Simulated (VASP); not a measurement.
# InSe: structure and properties in VASP, part 3 of 6

Wanted: the relaxed cell of InSe and its properties. The start is a cell from a database of measured crystal structures.

VASP 6.6.1, plane waves and PAW; the level of theory is named at each step.

So far, gap on the k-mesh (eV): 0.321 in steps 2, 3 and 4. The relaxed cell has a = 3.963, c = 24.166 Å (conventional setting).

The database entry behind the starting cell differs from later determinations by our own check (c about 1.5 % long), so it need not match the best structure at ambient conditions.

## 5. Band structure (PBEsol + D3(BJ))

Level of this step: PBEsol with D3(BJ); plane waves and PAW (In_d, Se) (VASP).

Levels along the symmetry lines show where the bands peak and cross; KPOINTS_OPT computes them in the converged potential.

INCAR

```
SYSTEM = InSe
PREC = Accurate
ENCUT = 400
EDIFF = 1E-06
NELM = 100
ISMEAR = 0
SIGMA = 0.05
LREAL = .FALSE.
ALGO = Normal
GGA = PS
IVDW = 12
NBANDS = 33
LORBIT = 11
LWAVE = .FALSE.
LCHARG = .FALSE.
KPAR = 4
```

POSCAR

```
InSe
1.0
   -3.9625360591      0.0000000000      0.0000000000
    1.9812680296     -3.4316568907      0.0000000000
    1.9812680296      1.1438856303      8.0552042999
In Se
2 2
Direct
    0.9976821960      0.9988410980      0.9965232940
    0.2251019856      0.1125509928      0.3376529784
    0.2242133722      0.6121066861      0.8363200583
    0.6650024462      0.8325012231      0.4975036693
```

KPOINTS

```
Automatic mesh
0
Gamma
6 6 6
0 0 0
```

KPOINTS_OPT

```
Line mode
16
Line-mode
Reciprocal
  0.00000000   0.00000000   0.00000000 GAMMA
  0.00000000  -0.50000000   0.00000000 L

  0.00000000  -0.50000000   0.00000000 L
 -0.36022086  -0.31988957   0.18011043 B1

 -0.31988957  -0.31988957  -0.18011043 B
  0.00000000   0.00000000  -0.50000000 Z

  0.00000000   0.00000000  -0.50000000 Z
  0.00000000   0.00000000   0.00000000 GAMMA

  0.00000000   0.00000000   0.00000000 GAMMA
 -0.34005521  -0.34005521   0.34005521 X

 -0.34005521  -0.31988957   0.00000000 Q
 -0.50000000   0.00000000   0.00000000 F

 -0.50000000   0.00000000   0.00000000 F
 -0.47983436   0.00000000  -0.18011043 P1

 -0.47983436   0.00000000  -0.18011043 P1
  0.00000000   0.00000000  -0.50000000 Z

  0.00000000  -0.50000000   0.00000000 L
  0.00000000  -0.47983436  -0.34005521 P
```

Potentials, in the order of the species: In_d and Se (PBE family, release 64).

Launch:

```bash
mpirun -np 4 vasp_std
```

The program printed:

```text
[... set-up lines as in an earlier step ...]
 entering main loop
       N       E                     dE             d eps       ncg     rms          rms(c)
DAV:   1     0.320362053066E+03    0.32036E+03   -0.14291E+04  2112   0.108E+03
DAV:   2     0.211867800342E+02   -0.29918E+03   -0.28476E+03  2184   0.312E+02
DAV:   3    -0.144018115600E+02   -0.35589E+02   -0.34911E+02  2572   0.117E+02
DAV:   4    -0.159376526233E+02   -0.15358E+01   -0.15319E+01  2472   0.255E+01
DAV:   5    -0.160083078301E+02   -0.70655E-01   -0.70644E-01  3303   0.506E+00    0.681E+00
DAV:   6    -0.155855290620E+02    0.42278E+00   -0.65231E-01  3028   0.127E+01    0.413E+00
DAV:   7    -0.155501168120E+02    0.35412E-01   -0.27069E-01  3047   0.354E+00    0.111E+00
DAV:   8    -0.155470569643E+02    0.30598E-02   -0.25463E-02  3197   0.146E+00    0.551E-01
DAV:   9    -0.155470269377E+02    0.30027E-04   -0.39601E-03  2581   0.373E-01    0.140E-01
DAV:  10    -0.155470490192E+02   -0.22082E-04   -0.23443E-04  2887   0.101E-01    0.693E-02
DAV:  11    -0.155470942085E+02   -0.45189E-04   -0.79981E-05  2740   0.686E-02    0.189E-02
DAV:  12    -0.155470898783E+02    0.43302E-05   -0.12985E-05  3230   0.363E-02    0.142E-02
DAV:  13    -0.155470916904E+02   -0.18121E-05   -0.29029E-06  2081   0.697E-03    0.610E-03
DAV:  14    -0.155470919506E+02   -0.26017E-06   -0.72800E-07  1903   0.951E-03
   1 F= -.16784454E+02 E0= -.16784454E+02  d E =-.889369E-08
 Start KPOINTS_OPT (optional k-point list driver)
k-point batch [1-32\144]
       N       E                     dE             ncg
DAV:   1     0.388637968192E+04   -0.21543E+05     2120
DAV:   2    -0.561893694260E+04   -0.95053E+04     2168
DAV:   3    -0.675917871388E+04   -0.11402E+04     2601
DAV:   4    -0.680765884522E+04   -0.48480E+02     2502
DAV:   5    -0.680995158166E+04   -0.22927E+01     3432
DAV:   6    -0.680997312951E+04   -0.21548E-01     2542
DAV:   7    -0.680997427423E+04   -0.11447E-02     3272
DAV:   8    -0.680997429548E+04   -0.21246E-04     2527
DAV:   9    -0.680997429620E+04   -0.72644E-06     1808
[...]
k-point batch [129-144\144]
       N       E                     dE             ncg
DAV:   1     0.106338224087E+05   -0.14490E+05     1056
DAV:   2     0.597277062439E+04   -0.46611E+04     1072
DAV:   3     0.540941571337E+04   -0.56335E+03     1286
DAV:   4     0.538596876843E+04   -0.23447E+02     1312
DAV:   5     0.538485560372E+04   -0.11132E+01     1696
DAV:   6     0.538484407878E+04   -0.11525E-01     1320
DAV:   7     0.538484350190E+04   -0.57688E-03     1616
DAV:   8     0.538484349099E+04   -0.10913E-04     1344
DAV:   9     0.538484349063E+04   -0.36020E-06      896
```

The job ended after 1.8 min (4 MPI ranks of AMD EPYC 7R43, shared host; peak memory 1 GiB).

OUTCAR, selected parts (step 5):

```text
   k-points           NKPTS =     32   k-points in BZ     NKDIM =     32   number of bands    NBANDS=     33

   NELECT =      38.0000    total number of electrons

 E-fermi :   4.8636

 k-point     1 :       0.0000    0.0000    0.0000
  band No.  band energies     occupation
    ...
     15       2.8401      2.00000
     16       3.2281      2.00000
     17       3.2281      2.00000
     18       3.4706      2.00000
     19       3.4706      2.00000
     20       6.6236      0.00000
     21       6.7656      0.00000
     22       8.9888      0.00000
     23       8.9888      0.00000
     24       9.5724      0.00000
    ...

 Edisp (eV)   -1.23736

  Total       0.02054     0.02054     0.00667    -0.00000     0.00000     0.00000
  in kB       0.30037     0.30037     0.09757    -0.00000     0.00000     0.00000
  external pressure =        0.23 kB  Pullay stress =        0.00 kB

 POSITION                                       TOTAL-FORCE (eV/Angst)
 -----------------------------------------------------------------------------------
      0.00000     -2.28777      8.02720        -0.000000     -0.000000     -0.000688
      0.00000      0.00000      2.71986        -0.000000     -0.000000     -0.001132
      1.98127     -1.14389      6.73673        -0.000000     -0.000000     -0.002201
      0.00000     -2.28777      4.00749         0.000000      0.000000      0.004020
 -----------------------------------------------------------------------------------
    total drift:                                0.000020      0.000012     -0.000393

  FREE ENERGIE OF THE ION-ELECTRON SYSTEM (eV)
  ---------------------------------------------------
  free  energy   TOTEN  =       -16.7844536572 eV

  energy  without entropy=      -16.7844536483  energy(sigma->0) =      -16.78445365

[... 10 parts as in an earlier step ...]

[... 6 further parts left out ...]
```

Spin-orbit coupling is off here; with elements this heavy it splits and shifts levels by tenths of an eV or more. The cell is typed on its shortest vectors, so the axes of tensors and the coordinates of k-points follow the printed cell and not the standard setting.

Numbers from this step:

```yaml
bands: 33
pressure: 0.02328 GPa
least_gap_on_mesh_and_path: 0.3158 eV
least_direct_gap_on_mesh_and_path: 0.3207 eV
valence_top_at_k: -0.02133, -0.02133, -0.4787
least_direct_gap_at_k: 0, 0, -0.5
```

The electronic bands at the labelled points (eV, zero at the valence-band top; v1 is the highest filled band, c1 the lowest empty one):

```csv
point,v4,v3,v2,v1,c1,c2,c3,c4
Γ,-1.48,-1.48,-1.24,-1.24,1.92,2.06,4.28,4.28
L,-2.73,-2.59,-2.27,-1.78,0.89,2.00,3.58,3.94
B1,-3.92,-2.77,-2.45,-1.89,1.39,2.45,3.15,4.31
jump to B,-3.92,-2.77,-2.45,-1.89,1.39,2.45,3.15,4.31
Z,-1.55,-1.15,-1.15,0.00,0.32,2.15,4.14,4.14
Γ,-1.48,-1.48,-1.24,-1.24,1.92,2.06,4.28,4.28
X,-3.94,-2.83,-2.42,-1.85,1.48,2.25,3.27,4.25
jump to Q,-3.94,-2.83,-2.42,-1.85,1.48,2.25,3.27,4.25
F,-2.95,-2.76,-2.05,-1.63,0.91,1.97,3.11,3.33
P1,-2.84,-2.73,-2.09,-1.86,1.23,1.72,3.17,3.62
Z,-1.55,-1.15,-1.15,0.00,0.32,2.15,4.14,4.14
jump to L,-2.73,-2.59,-2.27,-1.78,0.89,2.00,3.58,3.94
P,-2.84,-2.73,-2.09,-1.86,1.23,1.72,3.17,3.62
```

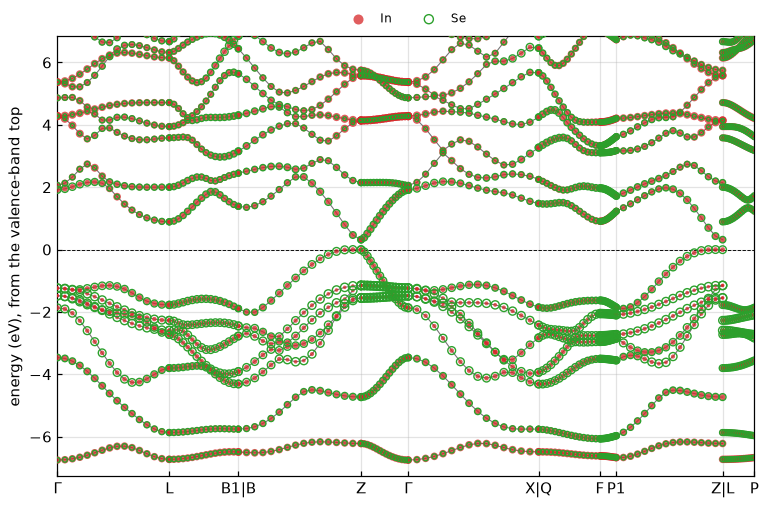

Electronic bands along the path; dots are coloured as in the legend, and their area grows with the weight.

The path finds the gap of the mesh within 0.02 eV, so the mesh comes close to both band edges.

## 6. Density of states (PBEsol + D3(BJ))

Here the states are counted by energy and projected on the atoms. The mesh is finer than in the run before.

Edit INCAR of step 5 so:

```diff
@@ -5,3 +5,3 @@
 NELM = 100
-ISMEAR = 0
+ISMEAR = -5
 SIGMA = 0.05
@@ -16 +16,2 @@
 KPAR = 4
+NEDOS = 2001
```

POSCAR is that of step 5.

KPOINTS

```
Automatic mesh
0
Gamma
9 9 9
0 0 0
```

Launch:

```bash
mpirun -np 4 vasp_std
```

The program printed:

```text
[... set-up lines as in an earlier step ...]
 entering main loop
       N       E                     dE             d eps       ncg     rms          rms(c)
DAV:   1     0.321955519586E+03    0.32196E+03   -0.14247E+04  5650   0.108E+03
DAV:   2     0.222198242233E+02   -0.29974E+03   -0.28473E+03  5818   0.315E+02
DAV:   3    -0.143497016848E+02   -0.36570E+02   -0.35950E+02  6910   0.119E+02
DAV:   4    -0.159385341846E+02   -0.15888E+01   -0.15852E+01  6698   0.258E+01
DAV:   5    -0.160125570716E+02   -0.74023E-01   -0.74012E-01  8923   0.520E+00    0.681E+00
DAV:   6    -0.155921214981E+02    0.42044E+00   -0.64903E-01  8172   0.127E+01    0.413E+00
DAV:   7    -0.155567903383E+02    0.35331E-01   -0.26726E-01  8026   0.353E+00    0.111E+00
DAV:   8    -0.155537415488E+02    0.30488E-02   -0.25241E-02  8583   0.145E+00    0.549E-01
DAV:   9    -0.155537055652E+02    0.35984E-04   -0.39063E-03  6976   0.369E-01    0.139E-01
DAV:  10    -0.155537277832E+02   -0.22218E-04   -0.22994E-04  7530   0.100E-01    0.677E-02
DAV:  11    -0.155537723807E+02   -0.44598E-04   -0.79177E-05  7359   0.676E-02    0.187E-02
DAV:  12    -0.155537682129E+02    0.41678E-05   -0.12525E-05  8753   0.359E-02    0.138E-02
DAV:  13    -0.155537699574E+02   -0.17445E-05   -0.28308E-06  5569   0.685E-03    0.590E-03
DAV:  14    -0.155537701858E+02   -0.22839E-06   -0.68629E-07  5053   0.928E-03
   1 F= -.16791132E+02 E0= -.16791132E+02  d E =0.000000E+00
```

Elapsed: 75 s, on 4 MPI ranks; peak memory 1.2 GiB.

Parts of OUTCAR (step 6):

```text
   k-points           NKPTS =     85   k-points in BZ     NKDIM =     85   number of bands    NBANDS=     33

   NELECT =      38.0000    total number of electrons

 E-fermi :   4.6454

 k-point     1 :       0.0000    0.0000    0.0000
  band No.  band energies     occupation
    ...
     15       2.8388      2.00000
     16       3.2251      2.00000
     17       3.2251      2.00000
     18       3.4677      2.00000
     19       3.4677      2.00000
     20       6.6222      0.00000
     21       6.7648      0.00000
     22       8.9887      0.00000
     23       8.9887      0.00000
     24       9.5716      0.00000
    ...

 Edisp (eV)   -1.23736

  Total      -0.00616    -0.00616     0.01942     0.00000     0.00000     0.00000
  in kB      -0.09006    -0.09006     0.28405     0.00000     0.00000     0.00000
  external pressure =        0.03 kB  Pullay stress =        0.00 kB

 POSITION                                       TOTAL-FORCE (eV/Angst)
 -----------------------------------------------------------------------------------
      0.00000     -2.28777      8.02720         0.000000      0.000000      0.002503
      0.00000      0.00000      2.71986        -0.000000     -0.000000     -0.003620
      1.98127     -1.14389      6.73673        -0.000000     -0.000000     -0.005982
      0.00000     -2.28777      4.00749         0.000000      0.000000      0.007100
 -----------------------------------------------------------------------------------
    total drift:                                0.000020      0.000012     -0.000405

  FREE ENERGIE OF THE ION-ELECTRON SYSTEM (eV)
  ---------------------------------------------------
  free  energy   TOTEN  =       -16.7911318924 eV

  energy  without entropy=      -16.7911318924  energy(sigma->0) =      -16.79113189

[... 6 parts as in an earlier step ...]

[... 10 further parts left out ...]
```

Numbers from this step:

- irreducible k-points: 85
- free energy (TOTEN): -16.79 eV
- Fermi energy: 4.645 eV
- pressure: 0.003464 GPa
- valence top at k: 0.1111, 0, 0.4444
- conduction bottom at k: 0, 0, 0.4444
- least direct gap at k: 0, 0, 0.4444
- gap on the k-mesh: 0.5377 eV
- least direct gap on the k-mesh: 0.6262 eV

The density of states has structure finer than the step of the table below, so its rows give means over 1 eV, whole bins alone (the curve runs from -12.0 to 6.58 eV). Peaks (eV: height): total -6.5: 5.26, -6.2: 5.01, -2.2: 4.63, 4.3: 5.88; Se p -4.0: 1.03, -2.2: 1.96, -1.7: 1.74, 2.1: 0.975; In p -1.7: 0.646, 3.7: 0.983, 4.3: 1.37, 5.9: 0.711; In s -6.5: 2.20, -6.2: 1.97, -5.7: 1.07, 2.4: 0.914; Se s -6.2: 0.334, -4.4: 0.0673, 2.1: 0.122, 3.7: 0.124.

States under -12.0 eV and over 6.6 eV are left out. The density of states by energy, zero at the valence-band top; means over each step; values in states/eV/cell:

```csv
energy (eV),total,Se p,In p,In s,Se s,Se d
-8,0,0,0,0,0,0
-7,0.316,0.0471,0.00442,0.128,0.00680,0.00127
-6,2.50,0.406,0.0707,0.897,0.0972,0.00952
-5,0.841,0.207,0.0286,0.225,0.0387,0.00342
-4,2.00,0.624,0.197,0.131,0.0369,0.00397
-3,2.80,1.06,0.310,0.0714,0.0222,0.00953
-2,3.93,1.63,0.470,0.0804,0.0307,0.0137
-1,1.44,0.566,0.215,0.0496,0.00961,0.00368
0,0.140,0.0605,0.0177,0.00438,0.00239,1.8e-4
1,0.347,0.0549,0.0285,0.0489,0.0137,0.00575
2,3.12,0.651,0.219,0.582,0.0725,0.0558
3,1.13,0.156,0.176,0.0913,0.0316,0.0307
4,3.91,0.447,0.847,0.109,0.0641,0.152
5,1.57,0.201,0.368,0.0659,0.0150,0.0791
6,2.09,0.139,0.532,0.0197,0.0353,0.148
```

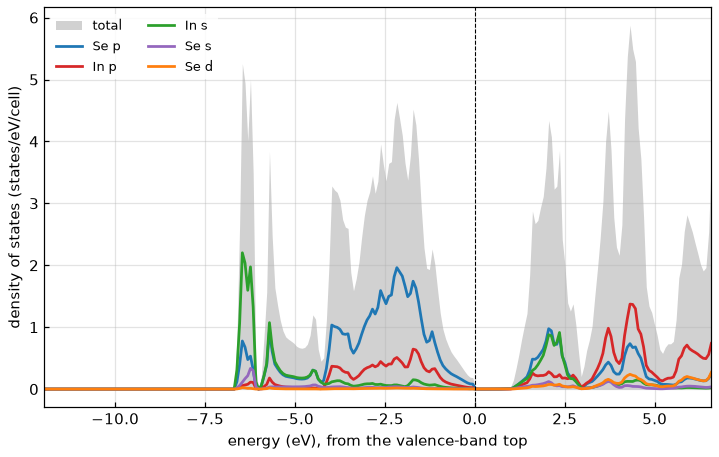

Density of states against energy.

The gap on this mesh is 0.54 eV, over the 0.32 eV of the band run, since this mesh misses a band edge. In the top eV of the valence band the largest shares in the PAW spheres are Se p 41 % and In p 14 %; in the lowest eV of the conduction band, Se p 16 %, In s 14 % and In p 8 %. The rest lies in smaller channels or between the spheres.

(Part 3 of 6 ends here.)

[Lines on the potential files, build, host, timing and source positions are cut from VASP's logs without a mark.]

[Logs are printed without paths, hosts, clocks, repeated set-up lines and the standing remarks that a program may print on its own settings, such as how far it seeks lower states.]

[Hosts, paths, dates, database ids (printed as entryN), source tags and the programs' standing remarks are cut or masked in the printed files.]

[A measured line is paired with the nearest computed mode of its activity, which favours agreement.]

[In band tables of VASP the shares of atoms and orbitals are scaled to a sum of 1 inside the atoms' spheres.]
